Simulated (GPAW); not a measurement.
# Nb L₃-edge XANES of Nb on a Mo site in Si2Mo, part 2 of 3

What would an atomic-resolution core-loss or X-ray measurement see at and around this defect? System: Nb on a Mo site in Si2Mo.

GPAW 26.7.0; X-ray absorption from dipole matrix elements to empty bands, plane-wave PAW PBE.

So far. Step 3 (The field without a hole): The mesh shows no gap, so the system is treated as a metal and the core electron is put at the Fermi level (neutral cell).

The database entry behind the starting cell is an old determination (1927), so it need not match the best structure at ambient conditions.

### 5. Spectrum with XCH, Nb atom 1

The holes are 6.4 Å apart. In GPAW the data set carries the hole's charge, so charge=0 means a charged cell and charge=-1 a neutral one. The excited electron is kept in the cell, where it fills the lowest empty states and screens the hole. After the field has converged, empty bands are computed with the density fixed and the dipole matrix elements are summed.

The absorber has 8 Si at 2.62 Å, 2 Si at 2.64 Å and 4 Mo at 3.20 Å (14-fold; the defect atom itself).

xas.py reads:

```python
import numpy as np
from ase import Atoms
from ase.parallel import parprint, paropen
from gpaw import GPAW, PW, FermiDirac, Mixer, MixerDif, setup_paths
from gpaw.test import gen
setup_paths.insert(0, '.')
gen('Nb', name='fch2p', xcname='PBE', corehole=(2, 1, 1), write_xml=True)
from gpaw.mpi import world
world.barrier()

atoms = Atoms('NbMo4Si10',
    cell=[[1.6, 4.8, -3.9305],
     [4.8, -1.6, -3.9305],
     [-1.6, -4.8, -3.9305]],
    scaled_positions=[[0.9989065, 0.0000485, 0.9986123],
     [0.19892, 0.3997723, 0.3988757],
     [0.5986419, 0.2006481, 0.1981345],
     [0.3988458, 0.7998891, 0.7987978],
     [0.7989763, 0.600092, 0.5985078],
     [0.3344371, 0.0007849, 0.3339351],
     [0.5306152, 0.4019548, 0.7325176],
     [0.933185, 0.2022623, 0.5306971],
     [0.7332494, 0.7976121, 0.135058],
     [0.1347035, 0.597972, 0.9328229],
     [0.6636164, 0.9998594, 0.6630839],
     [0.8623466, 0.4027733, 0.0640563],
     [0.2658216, 0.2005395, 0.8634886],
     [0.0644882, 0.7996805, 0.4661988],
     [0.4665723, 0.5981497, 0.2651273]],
    magmoms=[0.5, 0.0, 0.0, 0.0, 0.0, 0.0, 0.0, 0.0, 0.0, 0.0, 0.0, 0.0, 0.0, 0.0, 0.0],
    pbc=True)
atoms.calc = calc = GPAW(legacy_gpaw=True, mode=PW(400, force_complex_dtype=True), xc='PBE', setups={0: 'fch2p'},
    kpts={'size': (3, 3, 3), 'gamma': True}, occupations=FermiDirac(0.1),
    charge=-1, mixer=MixerDif(0.05, 8, 50), maxiter=150,
    convergence={'density': 0.0001, 'eigenstates': 1e-6}, txt='scf.txt')
energy = atoms.get_potential_energy() + calc.get_reference_energy()
ef = calc.get_fermi_level()
out = dict(energy=energy, fermi=ef, forces=atoms.get_forces().tolist(), magmoms=atoms.get_magnetic_moments().tolist())
parprint(f'all-electron energy {energy:.4f} eV, Fermi level {ef:.4f} eV')
ev = np.array([[calc.get_eigenvalues(k, s) for k in range(len(calc.get_ibz_k_points()))] for s in range(calc.get_number_of_spins())])
out['homo'], out['lumo'], out['counts'] = ev[ev < ef].max(), ev[ev > ef].min(), sorted(set((ev < ef).sum((0, 2)).tolist()))
out['filled'] = (ev[:, 0] < ef).sum(1).tolist()

from ase.units import Ha
from gpaw.xas import dipole_matrix_elements
nb = int(calc.get_number_of_electrons() / 2) + 121
top, nb = nb, nb + 8 + nb // 12
nscf = calc.fixed_density(kpts={'size': (4, 4, 4), 'gamma': True}, nbands=nb,
    convergence={'bands': top, 'eigenstates': 5e-3}, maxiter=60, txt='nscf.txt')
cell = atoms.cell.array
ops = [cell.T @ U.T @ np.linalg.inv(cell.T) for U in nscf.wfs.kd.symmetry.op_scc]
E = np.arange(-6, 28, 0.1)
fwhm = np.interp(E, [4, 25], [1.66, 3.5])
Y, X, zero, highest = 0, 0, 1e9, 1e9
for spin in range(nscf.get_number_of_spins()):
    wfs = nscf.wfs
    mine = wfs.bd.get_slice()  # this rank's bands
    A = dipole_matrix_elements(wfs.setups[0])
    eps = np.zeros((wfs.kd.nibzkpts, nb))
    d = np.zeros((3, A.shape[1], wfs.kd.nibzkpts, nb), complex)
    for kpt in wfs.kpt_u:
        if kpt.s == spin and 0 in kpt.P_ani:
            eps[kpt.k, mine] = kpt.eps_n * Ha
            d[:, :, kpt.k, mine] = (kpt.weight * wfs.nspins / 2) ** 0.5 * np.inner(A, kpt.P_ani[0])
    world.sum(eps)
    world.sum(d)
    T = np.einsum('amkn,bmkn->abkn', d, d.conj()).real
    T = sum(np.einsum('ai,ijkn,bj->abkn', R, T, R) for R in ops) / len(ops)
    empty = eps > ef
    zero, highest = min(zero, eps[empty].min()), min(highest, eps[:, top - 1].min())
    lines = [(eps, T, empty)] if spin == 0 else lines + [(eps, T, empty)]
for eps, T, empty in lines:
    f = np.einsum('aakn->akn', T).reshape(3, -1)
    x = eps.ravel() - zero
    w = np.interp(x, E, fwhm) / 2.35482
    g = np.exp(-0.5 * ((E[:, None] - x) / w) ** 2) / (w * (2 * np.pi) ** 0.5)
    Y = Y + (f * empty.ravel()) @ g.T
    X = X + (f * ~empty.ravel()) @ g.T
out.update(E=E.round(2).tolist(), xas=Y.tolist(), xes=X.tolist(), zero=zero, valid=highest - zero, nk=len(eps), nb=nb)
for i in range(0, len(E), 10):
    parprint(f'{E[i]:7.2f}', *(f'{v:10.3e}' for v in Y[:, i]))
import json
with paropen('out.json', 'w') as f:
    json.dump(out, f)
```

The run is started by

```sh
$ OMP_NUM_THREADS=1 mpirun -n 4 gpaw python xas.py
```

Numbers of over 12 decimals in the logs are rounded to 6 here.

The log of the run:

```text
Input parameters:
  charge: -1
  convergence: {density: 0.0001,
                eigenstates: 1e-06}
  kpts: {gamma: True,
         size: (3, 3, 3)}
  maxiter: 150
  mixer: {backend: pulay,
          beta: 0.05,
          method: difference,
          nmaxold: 8,
          weight: 50}
  mode: {ecut: 400.0,
         force_complex_dtype: True,
         name: pw}
  occupations: {fixmagmom: False,
                name: fermi-dirac,
                width: 0.1}
  setups: {0: fch2p}
  xc: PBE

Initialize ...

[... PAW data sets ...]

Reference energy: -620906.453479  # eV

Spin-polarized calculation.
Initial magnetic moment: 0.500000

[... convergence settings ...]
Symmetries present (total): 1
  [... symmetry matrices ...]

27 k-points: 3 x 3 x 3 Monkhorst-Pack grid
14 k-points in the irreducible part of the Brillouin zone
       k-points in crystal coordinates                weights
   0:     0.00000000    0.00000000    0.00000000          1/27
   1:     0.00000000    0.00000000    0.33333333          2/27
   2:     0.00000000    0.33333333   -0.33333333          2/27
   3:     0.00000000    0.33333333    0.00000000          2/27
   4:     0.00000000    0.33333333    0.33333333          2/27
   5:     0.33333333   -0.33333333   -0.33333333          2/27
   6:     0.33333333   -0.33333333    0.00000000          2/27
   7:     0.33333333   -0.33333333    0.33333333          2/27
   8:     0.33333333    0.00000000   -0.33333333          2/27
   9:     0.33333333    0.00000000    0.00000000          2/27
          ...
  13:     0.33333333    0.33333333    0.33333333          2/27

Wave functions: Plane wave expansion
  Cutoff energy: 400.000 eV
  Number of coefficients (min, max): 3640, 3705
  Pulay-stress correction: 0.000000 eV/Ang^3 (de/decut=0.000000)
  Using FFTW library
  Wavefunction extrapolation:
    Improved wavefunction reuse through dual PAW basis

Occupation numbers: Fermi-Dirac:
  width: 0.1000  # eV

Eigensolver
   Davidson(niter=2)

Densities:
  Coarse grid: 30*30*30 grid
  Fine grid: 60*60*60 grid
  Total Charge: 0.000000

Density mixing:
  Method: difference
  Backend: pulay
  Linear mixing parameter: 0.05
  old densities: 8
  Width of damping distribution: 1.1
  Damping of long wavelength oscillations: 50

[... Hamiltonian set-up ...]
Number of atoms: 15
Number of atomic orbitals: 105
Number of bands in calculation: 71
Number of valence electrons: 110
Bands to converge: occupied

... initialized

Initializing position-dependent things.

Density initialized from atomic densities
Creating initial wave functions:
  71 bands from LCAO basis set

          Si   Mo
                    Si
             Mo
               Si Si   Si

        Si   Si Si
          Nb      Mo
           Si
                Mo   Si

Atomic positions and initial magnetic moments

Positions:
   0 Nb     0.000704    0.001335   -7.851438    ( 0.0000,  0.0000,  0.5000)
   1 Mo     1.598978   -1.599423   -3.920941    ( 0.0000,  0.0000,  0.0000)
   2 Mo     1.603923    1.601399   -3.920377    ( 0.0000,  0.0000,  0.0000)
   3 Mo     3.199544   -3.199592   -7.851302    ( 0.0000,  0.0000,  0.0000)
   4 Mo     3.201191    0.002102   -7.851473    ( 0.0000,  0.0000,  0.0000)
   5 Si     0.004571    0.001154   -2.630122    ( 0.0000,  0.0000,  0.0000)
   6 Si     1.606339   -1.612259   -6.544627    ( 0.0000,  0.0000,  0.0000)
[...]
12 Si     0.006322   -3.189665   -5.226974    ( 0.0000,  0.0000,  0.0000)
  13 Si     3.195729   -3.207700   -5.229009    ( 0.0000,  0.0000,  0.0000)
  14 Si     3.193431    0.009896   -5.226973    ( 0.0000,  0.0000,  0.0000)

Unit cell:
           periodic     x           y           z      points  spacing
  1. axis:    yes    1.600000    4.800000   -3.930500    30     0.1764
  2. axis:    yes    4.800000   -1.600000   -3.930500    30     0.1687
[...]
Local magnetic moments:
   0 Nb ( 0.000000,  0.000000, -0.052379)
   1 Mo ( 0.000000,  0.000000,  0.004351)
   2 Mo ( 0.000000,  0.000000,  0.004346)
   3 Mo ( 0.000000,  0.000000,  0.004350)
   4 Mo ( 0.000000,  0.000000,  0.004365)
   5 Si ( 0.000000,  0.000000,  0.001224)
   6 Si ( 0.000000,  0.000000,  0.001512)
   7 Si ( 0.000000,  0.000000,  0.001514)
   8 Si ( 0.000000,  0.000000,  0.001515)
   9 Si ( 0.000000,  0.000000,  0.001518)
  10 Si ( 0.000000,  0.000000,  0.001231)
  11 Si ( 0.000000,  0.000000,  0.001511)
  12 Si ( 0.000000,  0.000000,  0.001515)
  13 Si ( 0.000000,  0.000000,  0.001519)
  14 Si ( 0.000000,  0.000000,  0.001520)

Energy contributions relative to reference atoms: (reference = -620906.453479)

Kinetic:        +26.709629
Potential:      -28.631051
External:        +0.000000
XC:            -125.180307
Entropy (-ST):   -0.033869
Local:           -1.202757
SIC:             +0.000000
--------------------------
Free energy:   -128.338355
Extrapolated:  -128.321421

Spin contamination: 0.050730 electrons
Showing only first 2 kpts
                      Up                     Down
 Kpt  Band  Eigenvalues  Occupancy  Eigenvalues  Occupancy
  0    53     10.88274    0.99998     10.88142    0.99998
  0    54     12.46631    0.00691     12.44297    0.00870
  0    55     13.19404    0.00000     13.16121    0.00001
  0    56     13.23236    0.00000     13.18994    0.00001

  1    53     11.43585    0.99521     11.41718    0.99602
  1    54     11.50149    0.99080     11.48485    0.99220
  1    55     12.62971    0.00136     12.62298    0.00145
  1    56     12.92649    0.00007     12.91711    0.00008

Fermi level: 11.96946

No gap
No difference between direct/indirect transitions

Forces in eV/Ang:
  0 Nb    0.00019   -0.01113   -0.00407
  1 Mo    0.08685    0.00185   -0.01636
  2 Mo   -0.05128    0.03919   -0.02168
  3 Mo    0.02246   -0.03268   -0.00737
  4 Mo   -0.04646   -0.01821   -0.01250
  5 Si   -0.02787   -0.00303    0.17074
  6 Si   -0.07696    0.19586   -0.13540
[...]
12 Si   -0.13135   -0.11086    0.13291
 13 Si    0.13104    0.10484    0.15755
 14 Si    0.09112   -0.17191    0.13229
Scalar-relativistic atomic PBE calculation for Nb (Niobium, Z=41)
Core hole in 2p state (2p occupation: 5.0)
750 radial gridpoints.
|------------------------------------------------|
|------------------------------------------------|
[... the atom generator's iteration count ...]

Energy contributions:
-------------------------
Kinetic:    +3840.056977
XC:          -114.553039
Potential:  -7455.807141
-------------------------
Total:      -3730.303203

state      eigenvalue         ekin         rmax
-----------------------------------------------
1s^2.0 :  -696.507632   877.501902        0.024
2s^2.0 :  -100.088839   179.764040        0.133
2p^5.0 :   -90.187999   173.294823        0.106
3s^2.0 :   -17.443767    47.987729        0.390
3p^6.0 :   -14.096129    44.636744        0.382
3d^10.0:    -8.589023    40.077579        0.323
4s^2.0 :    -2.666463    10.820463        1.002
4p^6.0 :    -1.753818     8.825454        1.079
4d^4.0 :    -0.478536     4.595531        1.344
5s^1.0 :    -0.395385     1.503497        2.765
5p^0.0 :    -0.244427     0.944006        3.411
-----------------------------------------------
(units: Bohr and Hartree)

Generating PAW setup
Kinetic energy of the core from tauc = 3816.242175903613
Cutoffs:
rc(s)=2.500
rc(p)=2.500
rc(d)=2.350
rc(vbar)=2.410
rc(comp)=2.400
rc(nct)=2.500

Kinetic energy of the core states: 3745.577706
Charge: 1.0
Core electrons: 27.0
Valence electrons: 13.0
Pseudo-core charge: 0.000258
Shape function alpha=1.736
Pseudo-electron charge 6.159086
state    eigenvalue         norm
--------------------------------
4s(2) :    -2.666463     0.376344
5s(1) :    -0.395385     0.988257
4p(6) :    -1.753818     0.307765
5p(0) :    -0.244427     0.971985
4d(4) :    -0.478536     0.642824
*d    :     0.521464
--------------------------------

Diagonalizing with gridspacing h=0.050

state   all-electron     PAW
-------------------------------
4s:      -2.666463    -2.666912
4p:      -1.753818    -1.754699
4d:      -0.478536    -0.479070
*f:                   -0.029626
-------------------------------
all-electron energy -621034.7749 eV, Fermi level 11.9695 eV
  -6.00  1.265e-22  1.263e-22  6.737e-23
  -5.00  8.724e-18  8.712e-18  4.740e-18
  -4.00  8.572e-14  8.561e-14  4.874e-14
  -3.00  1.271e-10  1.270e-10  7.901e-11
  -2.00  3.110e-08  3.106e-08  2.200e-08
  -1.00  1.417e-06  1.414e-06  1.129e-06
  -0.00  1.485e-05  1.482e-05  1.230e-05
[...]
25.00  1.210e-05  1.210e-05  1.051e-05
  26.00  1.173e-05  1.173e-05  1.054e-05
  27.00  1.170e-05  1.171e-05  1.115e-05
[key lines of the parts left out:]
Converged after 27 iterations.
Dipole moment: (-0.084421, -0.039457, -0.001933) |e|*Ang
```

Elapsed: 7.2 min, on 4 MPI ranks of Arm Neoverse V1, shared host; peak memory 0.79 GiB.

The Nb L₃ spectrum, Nb atom 1, excited-electron core hole (neutral cell) (energy from the lowest empty level; intensity scaled to a mean of 1 over the first 20 eV):

```csv
E (eV),isotropic,ε ∥ x,ε ∥ z
-2.0,0.00,0.00,0.00
-0.5,0.15,0.16,0.13
1.0,1.52,1.61,1.33
2.5,2.65,2.69,2.58
4.0,2.05,1.94,2.25
5.5,1.37,1.37,1.39
7.0,1.01,1.02,1.00
8.5,0.78,0.73,0.88
10.0,0.69,0.66,0.73
11.5,0.59,0.61,0.56
13.0,0.61,0.65,0.53
14.5,0.51,0.52,0.50
16.0,0.40,0.38,0.46
17.5,0.45,0.42,0.51
19.0,0.52,0.53,0.49
20.5,0.51,0.55,0.44
22.0,0.43,0.44,0.39
23.5,0.37,0.38,0.34
25.0,0.34,0.36,0.31
26.5,0.33,0.34,0.32
```

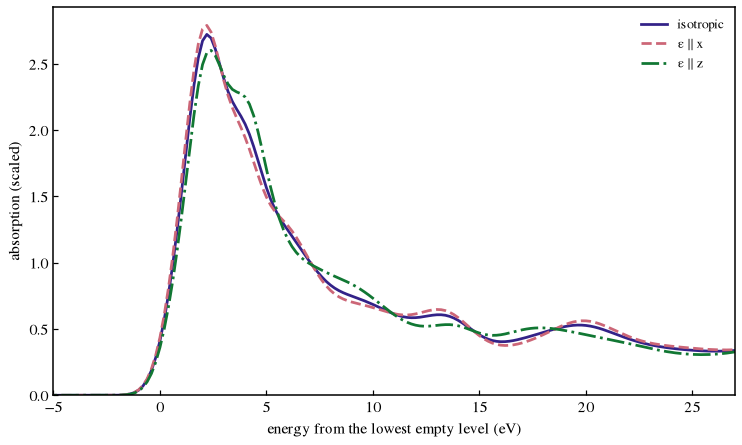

The Nb L₃ edge, Nb atom 1, excited-electron core hole (neutral cell): main maxima at 2.2 and 19.6 eV.

Main maxima below 26 eV (height): 2.2 eV (2.72) and 19.6 eV (0.53). At an L edge the dipole rule selects empty d (and weakly s) states on the absorber, and the strong line at the onset measures the empty part of its d band.

The energy difference (zero at 2387 eV) isn't read as a photon energy: for so heavy an absorber the terms left out (core spin–orbit splitting, the hole's spin, the functional's error) amount to tens of eV or more.

### 6. Cell without a hole, the energy reference

The absorbing element, whose data set is made anew, changes for the next run, so it gets a reference energy of its own.

scf.py reads:

```python
import numpy as np
from ase import Atoms
from ase.parallel import parprint, paropen
from gpaw import GPAW, PW, FermiDirac, Mixer, MixerDif, setup_paths
from gpaw.test import gen
setup_paths.insert(0, '.')
gen('Si', name='nch1s', xcname='PBE', corehole=(1, 0, 0), write_xml=True)
from gpaw.mpi import world
world.barrier()

atoms = Atoms('NbMo4Si10',
    cell=[[1.6, 4.8, -3.9305],
     [4.8, -1.6, -3.9305],
     [-1.6, -4.8, -3.9305]],
    scaled_positions=[[0.9989065, 0.0000485, 0.9986123],
     [0.19892, 0.3997723, 0.3988757],
     [0.5986419, 0.2006481, 0.1981345],
     [0.3988458, 0.7998891, 0.7987978],
     [0.7989763, 0.600092, 0.5985078],
     [0.3344371, 0.0007849, 0.3339351],
     [0.5306152, 0.4019548, 0.7325176],
     [0.933185, 0.2022623, 0.5306971],
     [0.7332494, 0.7976121, 0.135058],
     [0.1347035, 0.597972, 0.9328229],
     [0.6636164, 0.9998594, 0.6630839],
     [0.8623466, 0.4027733, 0.0640563],
     [0.2658216, 0.2005395, 0.8634886],
     [0.0644882, 0.7996805, 0.4661988],
     [0.4665723, 0.5981497, 0.2651273]],
    magmoms=[0.5, 0.0, 0.0, 0.0, 0.0, 0.0, 0.0, 0.0, 0.0, 0.0, 0.0, 0.0, 0.0, 0.0, 0.0],
    pbc=True)
atoms.calc = calc = GPAW(legacy_gpaw=True, mode=PW(400, force_complex_dtype=True), xc='PBE', setups={8: 'nch1s'},
    kpts={'size': (3, 3, 3), 'gamma': True}, occupations=FermiDirac(0.1),
    charge=0, mixer=MixerDif(0.05, 8, 50), maxiter=150,
    convergence={'density': 0.0001, 'eigenstates': 1e-6}, txt='scf.txt')
energy = atoms.get_potential_energy() + calc.get_reference_energy()
ef = calc.get_fermi_level()
out = dict(energy=energy, fermi=ef, forces=atoms.get_forces().tolist(), magmoms=atoms.get_magnetic_moments().tolist())
parprint(f'all-electron energy {energy:.4f} eV, Fermi level {ef:.4f} eV')
ev = np.array([[calc.get_eigenvalues(k, s) for k in range(len(calc.get_ibz_k_points()))] for s in range(calc.get_number_of_spins())])
out['homo'], out['lumo'], out['counts'] = ev[ev < ef].max(), ev[ev > ef].min(), sorted(set((ev < ef).sum((0, 2)).tolist()))
out['filled'] = (ev[:, 0] < ef).sum(1).tolist()
import json
with paropen('out.json', 'w') as f:
    json.dump(out, f)
```

The run is started by

```sh
$ OMP_NUM_THREADS=1 mpirun -n 4 gpaw python scf.py
```

The log of the run:

```text
Input parameters:
  convergence: {density: 0.0001,
                eigenstates: 1e-06}
  kpts: {gamma: True,
         size: (3, 3, 3)}
  maxiter: 150
  mixer: {backend: pulay,
          beta: 0.05,
          method: difference,
          nmaxold: 8,
          weight: 50}
  mode: {ecut: 400.0,
         force_complex_dtype: True,
         name: pw}
  occupations: {fixmagmom: False,
                name: fermi-dirac,
[...]
3s(2) :    -0.397334     1.109262
*s    :     0.602666
3p(2) :    -0.149969     1.005769
*p    :     0.850031
*d    :     0.000000
--------------------------------

Diagonalizing with gridspacing h=0.050

state   all-electron     PAW
-------------------------------
3s:      -0.397334    -0.397486
3p:      -0.149969    -0.150100
*d:                    0.031888
*f:                    0.068154
-------------------------------
all-electron energy -623422.1085 eV, Fermi level 11.7798 eV
[key lines of the parts left out:]
Converged after 22 iterations.
Dipole moment: (-0.084570, -0.039795, -0.004101) |e|*Ang
Free energy:   -116.300199
Fermi level: 11.77980
```

It took 1.8 min on 4 MPI ranks; peak memory 0.45 GiB; 7.2 min of CPU time.

Reference energy: -623422.108 eV with the cores included.

[end of part 2 of 3]

[Banner, clock and machine lines of the logs are left out without a mark of their own.]

[Logs are printed without paths, hosts, clocks, repeated set-up lines and the standing remarks that a program may print on its own settings, such as how far it seeks lower states.]

[Hosts, paths, dates, database ids (printed as entryN), source tags and the programs' standing remarks are cut or masked in the printed files.]

[Lists of maxima count a maximum above −3 eV only where it reaches 4 % of the highest in the window and stands out from its surroundings by 2 % of it (1.5 % where it reaches 55 %); shoulders and weaker maxima are passed over, and of the rest the first, up to two pre-edge ones and the few strongest are named.]
